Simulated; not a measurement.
**Single-point calculation, with input and output: Hf$_{2}$N**

The run: single-point calculation of Hf$_{2}$N (P4₂/mnm, 6 atoms in the cell). Method and program: DFT, r2SCAN, plane waves, PAW, Ueff = 5 eV on Hf d, no spin polarisation.

The structure derives from a Materials Project entry. Figures and captions count atoms from 1; the log counts them from 0 in places.

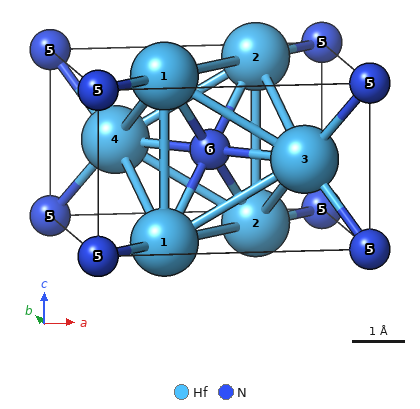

*The input geometry (ball-and-stick view of the cell of the calculation, seen slightly off an axis; atoms are numbered from 1 in the order of the input).*

Near neighbours in the crystal (not all of them lie inside the picture): Hf has 11 Hf at 3.11 to 3.28 Å and 3 N at 2.25 to 2.26 Å; N has 6 Hf at 2.25 to 2.26 Å.

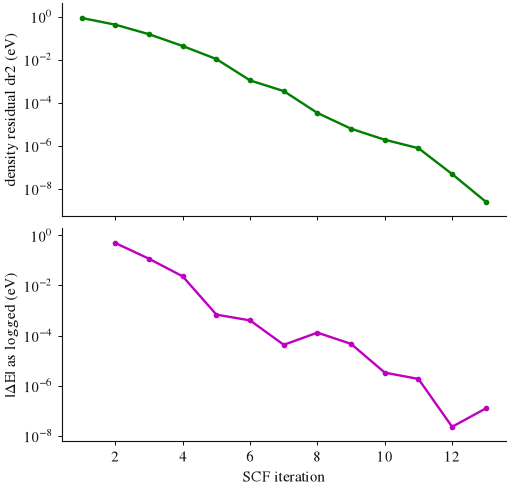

*Convergence of the self-consistent field: density residual dr2 and size of the energy change against the SCF iteration.*

The residual falls at every step.

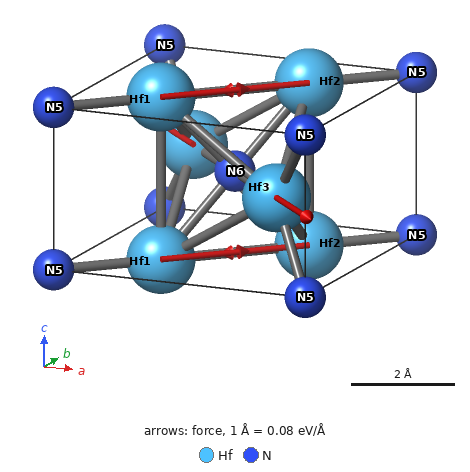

*Forces on the atoms as red arrows (ball-and-stick view of the cell of the calculation, seen slightly off an axis; atoms are numbered from 1 in the order of the input).*

The largest act on all 4 Hf atoms (0.15 eV/Å). The geometry is not a stationary point of this energy.

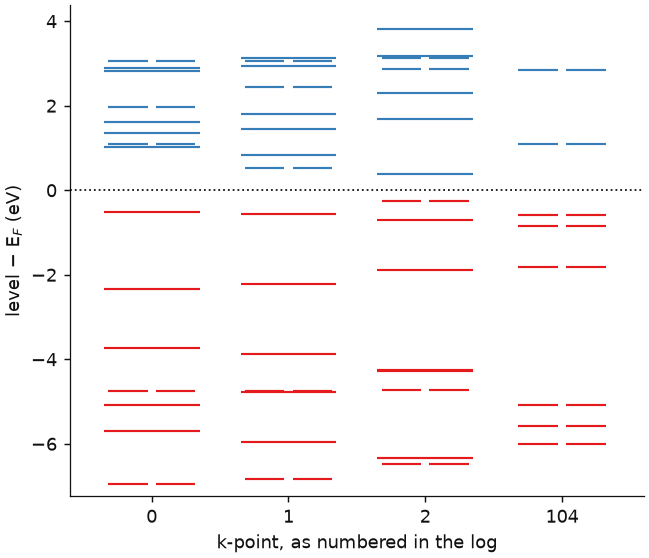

*Kohn–Sham levels near the Fermi level (dotted) at the few k-points that the log prints; levels within 0.02 eV of each other stand side by side.*

The system is metallic on the full mesh.

The input that produced these results follows, with the program's output.

The input:
```yaml
crystal:
  lattice:
    - [5.3815194539, 0.0, 0.0]
    - [0.0, 5.3815194539, 0.0]
    - [0.0, 0.0, 3.2776736009]
  atoms:
    - { symbol: Hf, position: [0.2959494702, 0.2959494702, 0.0] }
    - { symbol: Hf, position: [0.7040505298, 0.7040505298, 0.0] }
    - { symbol: Hf, position: [0.7959494702, 0.2040505298, 0.5] }
    - { symbol: Hf, position: [0.2040505298, 0.7959494702, 0.5] }
    - { symbol: "N", position: [0.0, 0.0, 0.0] }
    - { symbol: "N", position: [0.5, 0.5, 0.5] }
kpoints:
  mp_grid: { grid: [8, 8, 12] }
hamiltonian:
  xc: r2scan
  hubbard: { sites: [{ species: Hf, l: d, u_eff: 5.0 }], double_counting: amf }
scf:
  occupations: { method: gaussian, width: 0.1 }
  mixing: { algorithm: broyden, beta: 0.5, ndim: 16 }
output:
  forces: true
  eigenvalues: true
  stress: true
```

Command:
```bash
dft run input.yaml --threads 1 --pin off --max-ram 2560MiB --backend cpu --events-out ev --progress --plain --runs-dir out
```

Output:
```
Hf: projections on atomic orbitals take those of the free atom [Kr 4d10] 4f14 5s2 5p6 5d2 6s2, of charge +0.00 (hamiltonian.pseudopotentials.projection_atoms); the dataset's partial waves leave at most 4.9e-5 of an orbital's norm unspanned inside its sphere
N: projections on atomic orbitals take those of the free atom [He] 2s2 2p3, of charge +0.00 (hamiltonian.pseudopotentials.projection_atoms); the dataset's partial waves leave at most 9.3e-9 of an orbital's norm unspanned inside its sphere
Engine: dft, x86_64-unknown-linux-gnu
Pseudopotentials: kind: paw
Pseudopotential: Hf, paw, valence charge 26, recommended cutoff 500 eV (meta_gga), Hf.paw
Pseudopotential: N, paw, valence charge 5, recommended cutoff 500 eV (meta_gga), N.paw
Functional definition: r2SCAN
  parameter k0 = 0.174
  parameter k1 = 0.065
  parameter a1 = 4.9479
  exchange = r2scan_x(k0 = k0, k1 = k1, a1 = a1)
  correlation = r2scan_c
Crystal: 6 atoms, lattice volume = 94.924 Å³
Basis set: ecut = 500 eV, 2415 PW (Γ), exchange–correlation on 160×160×96 points (64 copies of the dense FFT grid, shifted against one another)
Bands: 69, of which v1, the nominal top of the filled ones, is band 57 counted from 1 (56 counted from 0)
Symmetry: 16 space group operations
Space group: P42/mnm (ITA 136), of the structure as read, at distance tolerance 4.6e-5 Å
k-points: 105 of 768
Non-local potential: Hf, projectors of the file, l = 0: 3, l = 1: 2, l = 2: 2, l = 3: 3
Non-local potential: N, projectors of the file, l = 0: 2, l = 1: 2, l = 2: 1
PAW form: soft (Blöchl's): semilocal exchange-correlation on the pseudo side does not see the compensation charge
PAW frozen core: Hf, regenerated for the run's functional (the file was generated under x = pbe(κ = 0.804, μ = 0.2195149727645171), c = pbe(β = 0.06672455060314922))
PAW frozen core: N, regenerated for the run's functional (the file was generated under x = pbe(κ = 0.804, μ = 0.2195149727645171), c = pbe(β = 0.06672455060314922))
PAW one-centre angular grid: Hf, 974 points (default); XC on 160 Gauss nodes
PAW one-centre angular grid: N, 302 points (default); XC on 160 Gauss nodes
Initial density: superposition of atomic densities (chi_scale 0.1, normalization cell, long waves of neutral atoms under a Hubbard term (reshape's long-wave potential 0.00 eV rms, cloud 2.46 Å wide))
Initial wavefunctions: pseudopotential atomic-orbital guess
Functional: x = r2scan, c = r2scan; τ floored in thin density (d = 2e-4 eV/Å³)
iter 1 solved again at ethr=7.50e-4 eV; its pass at ethr=3.10e-3 eV (dr2=8.55e-1 eV) is discarded
SCF iter   1: F=—  HF=-63709.321527 eV  |F-HF|=—  |Δ(HF+E_count)|=         —  Δρ=4.18e-2  dr2=8.54e-1  dr2_τ=2.13e-1  ethr=7.50e-4  ⟨swp⟩=1.8  Hψ=29276  notcnv=0
preconditioner: auto → Kerker (q_TF=auto, 2.813 Å⁻¹)  [metal: Δε(μ)=0.011 eV  Ē_g=18.410 eV  σ=0.100 eV  W_gap=0.06  n_scr=38 (ndim 16)  ℏωp=39.2 eV  f_vac=0.000  D(μ)=2.69/eV (n_scr^D=18)]
SCF iter   2: F=—  HF=-63709.814615 eV  |F-HF|=—  |Δ(HF+E_count)|=   4.93e-1  Δρ=2.52e-2  dr2=4.16e-1  dr2_τ=2.80e-2  ethr=7.49e-4  ⟨swp⟩=2.7  Hψ=13130  notcnv=0  defer=1  κ⁻¹=1.0e0(r=1)
SCF iter   3: F=—  HF=-63709.930633 eV  |F-HF|=—  |Δ(HF+E_count)|=   1.16e-1  Δρ=1.27e-2  dr2=1.50e-1  dr2_τ=1.03e-2  ethr=3.65e-4  ⟨swp⟩=3.0  Hψ=14391  notcnv=0  defer=394  κ⁻¹=1.6e-1(r=2)
SCF iter   4: F=—  HF=-63709.953635 eV  |F-HF|=—  |Δ(HF+E_count)|=   2.30e-2  Δρ=5.36e-3  dr2=4.24e-2  dr2_τ=9.74e-4  ethr=1.31e-4  ⟨swp⟩=3.0  Hψ=13184  notcnv=0  defer=445  κ⁻¹=3.2e-2(r=3)
SCF iter   5: F=—  HF=-63709.954320 eV  |F-HF|=—  |Δ(HF+E_count)|=   6.85e-4  Δρ=3.04e-3  dr2=1.05e-2  dr2_τ=3.37e-4  ethr=3.72e-5  ⟨swp⟩=2.0  Hψ=12409  notcnv=0  defer=445  κ⁻¹=7.7e-3(r=4)
SCF iter   6: F=—  HF=-63709.953916 eV  |F-HF|=—  |Δ(HF+E_count)|=   4.03e-4  Δρ=1.05e-3  dr2=1.07e-3  dr2_τ=4.97e-5  ethr=9.24e-6  ⟨swp⟩=3.0  Hψ=12538  notcnv=0  defer=445  κ⁻¹=1.5e-3(r=5)
SCF iter   7: F=—  HF=-63709.953959 eV  |F-HF|=—  |Δ(HF+E_count)|=   4.28e-5  Δρ=6.54e-4  dr2=3.41e-4  dr2_τ=1.39e-5  ethr=9.41e-7  ⟨swp⟩=2.4  Hψ=11198  notcnv=0  defer=445  κ⁻¹=1.7e-4(r=6)
SCF iter   8: F=—  HF=-63709.954090 eV  |F-HF|=—  |Δ(HF+E_count)|=   1.31e-4  Δρ=2.74e-4  dr2=3.29e-5  dr2_τ=1.96e-6  ethr=3.00e-7  ⟨swp⟩=2.0  Hψ=12748  notcnv=0  defer=445  κ⁻¹=3.7e-6(r=7)
SCF iter   9: F=—  HF=-63709.954136 eV  |F-HF|=—  |Δ(HF+E_count)|=   4.65e-5  Δρ=8.17e-5  dr2=6.07e-6  dr2_τ=3.04e-7  ethr=2.89e-8  ⟨swp⟩=2.0  Hψ=12685  notcnv=0  defer=455  κ⁻¹=4.3e-7(r=8)
SCF iter  10: F=—  HF=-63709.954140 eV  |F-HF|=—  |Δ(HF+E_count)|=   3.32e-6  Δρ=6.17e-5  dr2=1.87e-6  dr2_τ=2.56e-7  ethr=5.33e-9  ⟨swp⟩=2.0  Hψ=12736  notcnv=0  defer=455  κ⁻¹=3.8e-7(r=9)
SCF iter  11: F=—  HF=-63709.954141 eV  |F-HF|=—  |Δ(HF+E_count)|=   1.86e-6  Δρ=3.47e-5  dr2=7.57e-7  dr2_τ=5.82e-8  ethr=1.64e-9  ⟨swp⟩=2.0  Hψ=12721  notcnv=0  defer=457  κ⁻¹=1.4e-7(r=10)
SCF iter  12: F=—  HF=-63709.954141 eV  |F-HF|=—  |Δ(HF+E_count)|=   2.29e-8  Δρ=1.09e-5  dr2=4.75e-8  dr2_τ=8.59e-9  ethr=8.77e-11  ⟨swp⟩=8.0  Hψ=34396  notcnv=0  κ⁻¹=1.7e-8(r=11)
SCF iter  13: F=-63709.954142 eV  HF=-63709.954142 eV  |F-HF|=6.36e-9  |Δ(HF+E_count)|=   1.24e-7  Δρ=2.41e-6  dr2=2.46e-9  dr2_τ=2.49e-10  ethr=4.17e-11  ⟨swp⟩=4.0  Hψ=25565  notcnv=0
SCF 1 converged in 13 iterations: F = -63709.954142 eV  dr2 = 2.46e-9
  greatest PAW one-centre occupation: 0.998 electrons in one spin orbital (limit 2), on the Hf atom at site 1 (counted from 0), in its partial waves of l = 3
SCF converged after 13 iterations
Stability not checked: this state was not tested for a lower state beside it, because the mixer in use, unlike msr1, does not test its closes by its own steps (another_mixer; see scf.mixing.algorithm and scf.lower_state_search)
Free energy (F): -63709.954142 eV
Harris-Foulkes:  -63709.954142 eV  (|F-HF|=6.36e-9)
Internal energy: -63709.940579 eV  (E = F + TS)
E sigma→0 (E₀):  -63709.947360 eV
Entropy (-TS):   -0.013563 eV (-2.260 meV/atom)
Fermi energy:    20.320352 eV
--- Per-component energies (eV) ---
  E_band       = 223.047490
  E_kinetic    = 1955.770370
  E_local      = -20363.733800  (includes V_loc(G=0)·N_el)
  E_nonlocal   = -4905.269568
  E_hartree    = 9580.402508
  E_xc         = -1252.921651
  E_vxc        = -1342.287650  (∫ρ·V_xc dr)
  E_hubbard    = -0.067342  (on-site DFT+U / exact-exchange correction)
  E_vhub       = -0.134679  (the Hubbard potential's part of the band-sum identity)
  E_paw        = -28063.888288  (= ΣΔE_a)
  E_vpaw       = 5650.720012  (= ΣTr[D̂ρ^β])
  E_aug_tail   = 0.000035  (compensation charges beyond the density's cutoff)
  E_vtau       = 67.179728  (kinetic-family band-sum trace: ∫τ·v_τ [+ j·A + Jᵃ·Aᵃ] dr)
  E_ewald      = -20661.459801
  E_core_change = 1.226958  (= ΣΔE_core)
  E_smearing   = -0.013563  (= −TS)
  E_closure    = -0.000000  (closes the sum)
  Σ components = -63709.954142   (vs F -63709.954142, Δ=0.00e0)
DFT+U double counting: amf (around mean field; hamiltonian.hubbard.double_counting)
--- Forces (eV/Å), atoms counted from 1 ---
  atom   1  Hf     0.10597692     0.10597692     0.00000000
  atom   2  Hf    -0.10597692    -0.10597692     0.00000000
  atom   3  Hf     0.10597692    -0.10597692     0.00000000
  atom   4  Hf    -0.10597692     0.10597692     0.00000000
  atom   5  N      0.00000000     0.00000000     0.00000000
  atom   6  N      0.00000000    -0.00000000     0.00000000
  max |Σ_I F_I| component: 1.39e-16 eV/Å
--- Stress (GPa, compression-positive) ---
       -5.391242       0.000000       0.000000
        0.000000      -5.391242       0.000000
        0.000000       0.000000      -5.926400
  P = ⅓ Tr σ = -5.5696 GPa (-55.696 kbar)
--- Band table (eV; the first three rows and the last of 105) ---
  k-point 0: bands = ["-43.3987", "-43.3403", "-43.3403", "-43.3172", "-12.1089", "-11.6968", "-11.6210", "-11.6210", "-11.3961", "-11.2770", "-11.1873", "-11.1873", "-11.1071", "-11.1071", "-11.0889", "-11.0790", "3.1861", "4.7714", "8.1769", "8.1835", "8.1835", "8.1990", "8.2089", "8.2170", "8.2170", "8.2194", "8.2218", "8.2218", "8.2235", "8.2274", "8.2274", "8.2296", "8.2347", "8.2428", "8.2453", "8.2453", "8.2482", "8.2557", "8.2563", "8.2563", "8.2682", "8.2773", "8.2867", "8.2948", "8.2948", "8.3133", "13.3752", "13.3752", "14.6256", "15.2353", "15.5701", "15.5701", "16.5820", "17.9914", "19.8025", "21.3521", "21.4136", "21.4136", "21.6641", "21.9451", "22.3004", "22.3004", "23.1381", "23.2168", "23.3674", "23.3674", "26.4573", "26.4573", "26.9308"]
  k-point 1: bands = ["-43.3963", "-43.3392", "-43.3392", "-43.3174", "-12.0932", "-11.6839", "-11.6100", "-11.6100", "-11.4154", "-11.2872", "-11.2131", "-11.2131", "-11.1120", "-11.1117", "-11.1117", "-11.0971", "3.2387", "4.7623", "8.1797", "8.1862", "8.1862", "8.2014", "8.2077", "8.2138", "8.2138", "8.2194", "8.2194", "8.2206", "8.2218", "8.2310", "8.2326", "8.2326", "8.2329", "8.2441", "8.2441", "8.2447", "8.2469", "8.2564", "8.2579", "8.2579", "8.2711", "8.2764", "8.2849", "8.2922", "8.2922", "8.3109", "13.4971", "13.4971", "14.3588", "15.5369", "15.5751", "15.5751", "16.4423", "18.1106", "19.7529", "20.8509", "20.8509", "21.1555", "21.7676", "22.1231", "22.7671", "22.7671", "23.2545", "23.3722", "23.3722", "23.4544", "26.5202", "26.5202", "26.6153"]
  k-point 2: bands = ["-43.3896", "-43.3365", "-43.3365", "-43.3185", "-12.0479", "-11.6470", "-11.5783", "-11.5783", "-11.4660", "-11.3211", "-11.2807", "-11.2807", "-11.1990", "-11.1284", "-11.1284", "-11.1217", "3.3840", "4.7308", "8.1876", "8.1934", "8.1934", "8.2059", "8.2059", "8.2061", "8.2081", "8.2160", "8.2205", "8.2205", "8.2271", "8.2282", "8.2356", "8.2361", "8.2361", "8.2432", "8.2442", "8.2442", "8.2466", "8.2579", "8.2614", "8.2614", "8.2706", "8.2740", "8.2856", "8.2856", "8.2889", "8.3039", "13.8308", "13.8308", "13.9858", "15.5840", "15.5840", "16.0506", "16.0760", "18.4227", "19.6057", "20.0773", "20.0773", "20.7129", "22.0095", "22.6253", "23.1860", "23.1860", "23.4599", "23.4599", "23.4943", "24.1314", "26.1916", "26.6626", "26.6626"]
  k-point 104: bands = ["-43.3429", "-43.3429", "-43.3250", "-43.3250", "-11.9557", "-11.9557", "-11.7542", "-11.7542", "-11.3112", "-11.3112", "-11.3080", "-11.3080", "-11.2829", "-11.2829", "-11.1768", "-11.1768", "4.1889", "4.1889", "8.1986", "8.1986", "8.2188", "8.2188", "8.2192", "8.2192", "8.2217", "8.2217", "8.2239", "8.2239", "8.2267", "8.2267", "8.2303", "8.2303", "8.2458", "8.2458", "8.2467", "8.2467", "8.2528", "8.2528", "8.2544", "8.2544", "8.2654", "8.2654", "8.2714", "8.2714", "8.2966", "8.2966", "14.3065", "14.3065", "14.7523", "14.7523", "15.2373", "15.2373", "18.5066", "18.5066", "19.4750", "19.4750", "19.7320", "19.7320", "21.4169", "21.4169", "23.1638", "23.1638", "24.9669", "24.9669", "25.9005", "25.9005", "26.4607", "26.4607", "27.0822"]
Occupation matrices written to [file]
```

Key numbers:

- outcome: converged
- space group (tolerance 0.01 Å): P4₂/mnm (136)
- electrons treated: 114
- free energy: −63709.9541 eV
- Fermi energy: 20.320 eV
- gap on the k-point mesh: none (metallic)
- pressure: −5.57 GPa
- largest force (length of the vector): 0.150 eV/Å
- hardware: 1 thread of Intel Xeon (Sapphire Rapids), 32 GiB of memory available, shared host
- wall time: 87 s
- peak memory: 1.6 GiB

Notes:

Settings chosen away from the usual ones: hamiltonian.hubbard set to {"sites": [{"species": "Hf", "l": "d", "u_eff": 5.0}], "double_counting": "amf"}; scf.mixing.algorithm set to broyden; scf.mixing.beta set to 0.5; scf.mixing.ndim set to 16; basis.ecutwfc removed. Spin–orbit coupling is left out, which matters for Hf. The cell is under a tension of 5.6 GPa at this level, so it is not at its equilibrium volume.
